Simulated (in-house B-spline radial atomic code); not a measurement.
# Am⁵⁺: binding energies from hole states

How tightly is each shell of Am⁵⁺ bound, and how much do the other electrons relax when one leaves?

The numbers are computed with in-house B-spline radial atomic code version 1 (Dirac-Hartree-Fock, average of configuration, Fermi nucleus, basis-set limit), except any that are marked as measured or tabulated.

### 1 The system

| Quantity | Value |
| --- | --- |
| element | americium (Z = 95) |
| charge | +5 |
| electrons | 90 |
| configuration | [Rn] 5f4 |
| Hamiltonian | Dirac-Coulomb |
| nucleus | Fermi, rms radius 5.905 fm |

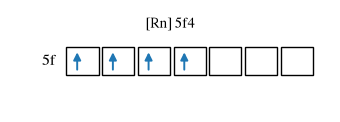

The shells outside the core, filled by Hund's rule for the drawing.

The boxes draw the filling by Hund's rule, which heavy ions in jj coupling don't follow; these runs average over all states of the configuration.

Settings of the run:

```ini
Z = 95
electrons = 90.0
configuration = [Rn] 5f4
hamiltonian = dirac
method = hf
spin_polarised = False
nucleus = fermi
rms_radius = 5.9048
mass_number = 243
atomic_mass = 243.061379889
speed_of_light = 137.035999084
```

The reference is known from an earlier run: -30477.341563 hartree in all. Up to eight levels, counted from the top:

| orbital | occupation | energy (eV) | <r> (bohr) |
| --- | --- | --- | --- |
| 5p3/2 | 4 | -308.10 | 0.7266 |
| 5d3/2 | 4 | -196.14 | 0.8039 |
| 5d5/2 | 6 | -185.40 | 0.8301 |
| 6s1/2 | 2 | -118.80 | 1.350 |
| 6p1/2 | 2 | -93.220 | 1.461 |
| 6p3/2 | 4 | -79.088 | 1.641 |
| 5f5/2 | 1.71429 | -69.410 | 1.118 |
| 5f7/2 | 2.28571 | -68.044 | 1.139 |

### 2 The 5f hole

Changes to the settings of step 1:

```diff
@@ -1,4 +1,4 @@
 Z = 95
-electrons = 90.0
-configuration = [Rn] 5f4
+electrons = 89.0
+configuration = 1s2 2s2 2p6 3s2 3p6 3d10 4s2 4p6 4d10 4f14 5s2 5p6 5d10 5f3 6s2 6p6
 hamiltonian = dirac
```

Results of the run (chosen fields of its result record, rounded):

```text
status: converged
iterations: 10
energy [hartree]: {"total": -30474.8914741, "kinetic": 37913.3362404, "nuclear": -78946.6897652, "coulomb": 11048.5134149, "exact_exchange": -490.051364246}
breit [hartree]: {"gaunt": 47.29278, "retardation": -4.969713, "frequency_dependence": -1.176318}
qed [hartree]: {"self_energy": 39.00632, "uehling": -10.21712, "wichmann_kroll": 0.5640435}
total_with_corrections [hartree]: -30404.3529814
orbitals [hartree, bohr; first row names the columns]:
  - ["name", "occ", "eps", "<r>"]
  - ["1s1/2", 2.0, -4630.0722, 0.013016]
  - ["2s1/2", 2.0, -885.0764, 0.053774]
  - ["2p1/2", 2.0, -853.60157, 0.043396]
  - ["2p3/2", 4.0, -688.26862, 0.054005]
  - ["3s1/2", 2.0, -231.28215, 0.14008]
  - ["3p1/2", 2.0, -216.95548, 0.13147]
  - ["3p3/2", 4.0, -178.16416, 0.15043]
  - ["3d3/2", 4.0, -155.75464, 0.12967]
  - ["3d5/2", 6.0, -148.08656, 0.13522]
  - ["4s1/2", 2.0, -64.044571, 0.30357]
  - ["4p1/2", 2.0, -57.475402, 0.30151]
  - ["4p3/2", 4.0, -47.067414, 0.33736]
  - ["4d3/2", 4.0, -36.621361, 0.33305]
  - ["4d5/2", 6.0, -34.715306, 0.34379]
  - ["4f5/2", 6.0, -20.940273, 0.33059]
  - ["4f7/2", 8.0, -20.436763, 0.33581]
  - ["5s1/2", 2.0, -17.322177, 0.62867]
  - ["5p1/2", 2.0, -14.60585, 0.65109]
  - ["5p3/2", 4.0, -12.038455, 0.72466]
  - ["5d3/2", 4.0, -7.9008096, 0.79968]
  - ["5d5/2", 6.0, -7.5024926, 0.82525]
  - ["5f5/2", 1.2857, -3.2119375, 1.0829]
  - ["5f7/2", 1.7143, -3.1586786, 1.1006]
  - ["6s1/2", 2.0, -4.9762575, 1.3272]
  - ["6p1/2", 2.0, -4.0079408, 1.4288]
  - ["6p3/2", 4.0, -3.455293, 1.5945]
sum_r [bohr^k]: {"-1": 831.2116, "1": 42.31309, "2": 40.1433}
energy_minus_base [hartree]: 2.45008875
energy_minus_base_with_corrections [hartree]: 2.45634634
```

It took 1.1 s on 1 thread, shared host.

energy_minus_base is the energy less that of the reference run.

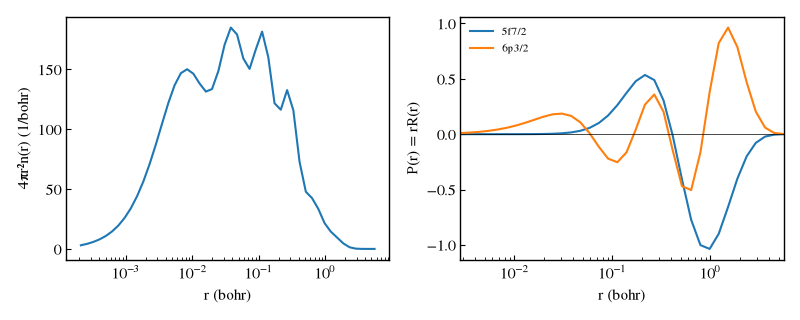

Radial density (left) and the radial functions of 5f7/2, 6p3/2 (right).

Clear maxima of the radial density (full grid of the record): 0.0084, 0.038, 0.11, 0.27 bohr.

X-ray form factor of the spherical density:

| sinθ/λ (1/Å) | f (electrons) |
| --- | --- |
| 0 | 89.000 |
| 0.1 | 86.185 |
| 0.2 | 79.199 |
| 0.3 | 70.946 |
| 0.4 | 63.440 |
| 0.6 | 51.970 |
| 0.8 | 43.505 |
| 1 | 36.949 |
| 1.4 | 27.553 |
| 1.8 | 21.021 |
| 2.5 | 14.868 |
| 4 | 9.383 |
| 6 | 5.387 |

### 3 The 6s hole

Settings of the run:

```ini
Z = 95
electrons = 89.0
configuration = 1s2 2s2 2p6 3s2 3p6 3d10 4s2 4p6 4d10 4f14 5s2 5p6 5d10 5f4 6s1 6p6
hamiltonian = dirac
method = hf
spin_polarised = False
nucleus = fermi
rms_radius = 5.9048
mass_number = 243
atomic_mass = 243.061379889
speed_of_light = 137.035999084
```

Main fields:

```text
status: converged
iterations: 10
energy [hartree]: {"total": -30473.0107637, "kinetic": 37908.7692745, "nuclear": -78947.0901922, "coulomb": 11054.7287097, "exact_exchange": -489.418555687}
breit [hartree]: {"gaunt": 47.28171, "retardation": -4.968381, "frequency_dependence": -1.176351}
qed [hartree]: {"self_energy": 38.99613, "uehling": -10.21448, "wichmann_kroll": 0.5639062}
total_with_corrections [hartree]: -30402.4897315
orbitals [hartree, bohr; first row names the columns]:
  - ["name", "occ", "eps", "<r>"]
  - ["1s1/2", 2.0, -4630.0304, 0.013016]
  - ["2s1/2", 2.0, -885.00247, 0.053774]
  - ["2p1/2", 2.0, -853.53665, 0.043395]
  - ["2p3/2", 4.0, -688.19741, 0.054004]
  - ["3s1/2", 2.0, -231.184, 0.14008]
  - ["3p1/2", 2.0, -216.86287, 0.13146]
  - ["3p3/2", 4.0, -178.07017, 0.15043]
  - ["3d3/2", 4.0, -155.66432, 0.12967]
  - ["3d5/2", 6.0, -147.99538, 0.13522]
  - ["4s1/2", 2.0, -63.946779, 0.30362]
  - ["4p1/2", 2.0, -57.383694, 0.30153]
  - ["4p3/2", 4.0, -46.976539, 0.33737]
  - ["4d3/2", 4.0, -36.532605, 0.33306]
  - ["4d5/2", 6.0, -34.626615, 0.34381]
  - ["4f5/2", 6.0, -20.853616, 0.33061]
  - ["4f7/2", 8.0, -20.350146, 0.33584]
  - ["5s1/2", 2.0, -17.225123, 0.6302]
  - ["5p1/2", 2.0, -14.526276, 0.65172]
  - ["5p3/2", 4.0, -11.964629, 0.72513]
  - ["5d3/2", 4.0, -7.8468798, 0.80124]
  - ["5d5/2", 6.0, -7.4498563, 0.82692]
  - ["5f5/2", 1.7143, -3.1630737, 1.092]
  - ["5f7/2", 2.2857, -3.1103977, 1.1103]
  - ["6s1/2", 1.0, -4.9686697, 1.331]
  - ["6p1/2", 2.0, -3.9311072, 1.4398]
  - ["6p3/2", 4.0, -3.3942752, 1.6103]
sum_r [bohr^k]: {"-1": 831.2158, "1": 42.22866, "2": 40.02102}
energy_minus_base [hartree]: 4.33079915
energy_minus_base_with_corrections [hartree]: 4.31959629
```

It took 1.1 s on 1 thread, shared host.

### 4 The 6p1/2 hole

In configurations, a minus sign after the shell means j = l − 1/2 and a plus sign j = l + 1/2; the count of electrons follows.

Settings of the run:

```ini
Z = 95
electrons = 89.0
configuration = 1s2 2s2 2p6 3s2 3p6 3d10 4s2 4p6 4d10 4f14 5s2 5p6 5d10 5f4 6s2 6p-1 6p+4
hamiltonian = dirac
method = hf
spin_polarised = False
nucleus = fermi
rms_radius = 5.9048
mass_number = 243
atomic_mass = 243.061379889
speed_of_light = 137.035999084
```

Main fields:

```text
status: converged
iterations: 10
energy [hartree]: {"total": -30473.9470253, "kinetic": 37910.1561997, "nuclear": -78952.5772278, "coulomb": 11058.1325625, "exact_exchange": -489.658559717}
breit [hartree]: {"gaunt": 47.27857, "retardation": -4.968125, "frequency_dependence": -1.176488}
qed [hartree]: {"self_energy": 39.00413, "uehling": -10.21657, "wichmann_kroll": 0.5640086}
total_with_corrections [hartree]: -30403.4229955
orbitals [hartree, bohr; first row names the columns]:
  - ["name", "occ", "eps", "<r>"]
  - ["1s1/2", 2.0, -4629.9956, 0.013016]
  - ["2s1/2", 2.0, -884.9662, 0.053774]
  - ["2p1/2", 2.0, -853.49357, 0.043395]
  - ["2p3/2", 4.0, -688.15851, 0.054004]
  - ["3s1/2", 2.0, -231.14744, 0.14008]
  - ["3p1/2", 2.0, -216.81838, 0.13147]
  - ["3p3/2", 4.0, -178.03035, 0.15043]
  - ["3d3/2", 4.0, -155.62283, 0.12967]
  - ["3d5/2", 6.0, -147.95476, 0.13522]
  - ["4s1/2", 2.0, -63.9118, 0.30358]
  - ["4p1/2", 2.0, -57.337182, 0.30157]
  - ["4p3/2", 4.0, -46.93728, 0.33737]
  - ["4d3/2", 4.0, -36.490177, 0.33306]
  - ["4d5/2", 6.0, -34.586289, 0.34382]
  - ["4f5/2", 6.0, -20.811782, 0.33061]
  - ["4f7/2", 8.0, -20.309337, 0.33584]
  - ["5s1/2", 2.0, -17.198114, 0.62938]
  - ["5p1/2", 2.0, -14.475789, 0.65304]
  - ["5p3/2", 4.0, -11.931732, 0.72585]
  - ["5d3/2", 4.0, -7.8055498, 0.80085]
  - ["5d5/2", 6.0, -7.4181628, 0.82819]
  - ["5f5/2", 1.7143, -3.1247321, 1.0942]
  - ["5f7/2", 2.2857, -3.0854947, 1.1152]
  - ["6s1/2", 2.0, -4.8704724, 1.3346]
  - ["6p1/2", 1.0, -3.9863646, 1.4359]
  - ["6p3/2", 4.0, -3.4104558, 1.607]
sum_r [bohr^k]: {"-1": 831.2736, "1": 42.13521, "2": 39.70866}
energy_minus_base [hartree]: 3.39453751
energy_minus_base_with_corrections [hartree]: 3.38633228
```

It took 1.1 s on 1 thread, shared host.

### 5 The 6p3/2 hole

Settings of the run:

```ini
Z = 95
electrons = 89.0
configuration = 1s2 2s2 2p6 3s2 3p6 3d10 4s2 4p6 4d10 4f14 5s2 5p6 5d10 5f4 6s2 6p-2 6p+3
hamiltonian = dirac
method = hf
spin_polarised = False
nucleus = fermi
rms_radius = 5.9048
mass_number = 243
atomic_mass = 243.061379889
speed_of_light = 137.035999084
```

Main fields:

```text
status: converged
iterations: 10
energy [hartree]: {"total": -30474.4565948, "kinetic": 37912.225183, "nuclear": -78959.0678918, "coulomb": 11062.1589848, "exact_exchange": -489.772870758}
breit [hartree]: {"gaunt": 47.28346, "retardation": -4.968138, "frequency_dependence": -1.175486}
qed [hartree]: {"self_energy": 39.00441, "uehling": -10.217, "wichmann_kroll": 0.5640355}
total_with_corrections [hartree]: -30403.9268043
orbitals [hartree, bohr; first row names the columns]:
  - ["name", "occ", "eps", "<r>"]
  - ["1s1/2", 2.0, -4629.9356, 0.013016]
  - ["2s1/2", 2.0, -884.91653, 0.053774]
  - ["2p1/2", 2.0, -853.44776, 0.043395]
  - ["2p3/2", 4.0, -688.10742, 0.054004]
  - ["3s1/2", 2.0, -231.09974, 0.14008]
  - ["3p1/2", 2.0, -216.77566, 0.13146]
  - ["3p3/2", 4.0, -177.98102, 0.15043]
  - ["3d3/2", 4.0, -155.57629, 0.12967]
  - ["3d5/2", 6.0, -147.90689, 0.13522]
  - ["4s1/2", 2.0, -63.864091, 0.30359]
  - ["4p1/2", 2.0, -57.297126, 0.30153]
  - ["4p3/2", 4.0, -46.887433, 0.33741]
  - ["4d3/2", 4.0, -36.445269, 0.33308]
  - ["4d5/2", 6.0, -34.538483, 0.34382]
  - ["4f5/2", 6.0, -20.765963, 0.33062]
  - ["4f7/2", 8.0, -20.262097, 0.33585]
  - ["5s1/2", 2.0, -17.150523, 0.62951]
  - ["5p1/2", 2.0, -14.44443, 0.65207]
  - ["5p3/2", 4.0, -11.879906, 0.72734]
  - ["5d3/2", 4.0, -7.7698979, 0.80282]
  - ["5d5/2", 6.0, -7.3717965, 0.82828]
  - ["5f5/2", 1.7143, -3.0986388, 1.101]
  - ["5f7/2", 2.2857, -3.0423663, 1.1183]
  - ["6s1/2", 2.0, -4.8523093, 1.3344]
  - ["6p1/2", 2.0, -3.928237, 1.4411]
  - ["6p3/2", 3.0, -3.3986409, 1.6092]
sum_r [bohr^k]: {"-1": 831.3419, "1": 42.01221, "2": 39.27395}
energy_minus_base [hartree]: 2.88496803
energy_minus_base_with_corrections [hartree]: 2.8825234
```

It took 1.1 s on 1 thread, shared host.

### 6 Results

| hole | ΔSCF (eV) | with Breit, QED, recoil (eV) | −ε of the parent (eV) | −ε less ΔSCF (eV) |
| --- | --- | --- | --- | --- |
| 5f | 66.670 | 66.841 | - | - |
| 6s | 117.85 | 117.54 | 118.80 | 0.95 |
| 6p1/2 | 92.370 | 92.147 | 93.220 | 0.85 |
| 6p3/2 | 78.504 | 78.437 | 79.088 | 0.58 |

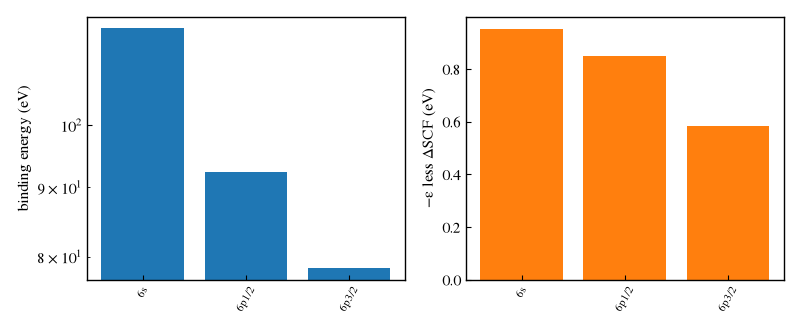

Binding energies (left) and their distance from the parent's orbital energies (right).

**Reading.** Every ΔSCF value lies below −ε, since the other electrons relax into the hole: by 1.0 eV for 6s and 0.58 eV for 6p3/2. A dash stands where an open shell is averaged over j, so that no single parent level belongs to the hole. Values are for the free ion, measured from the vacuum level.
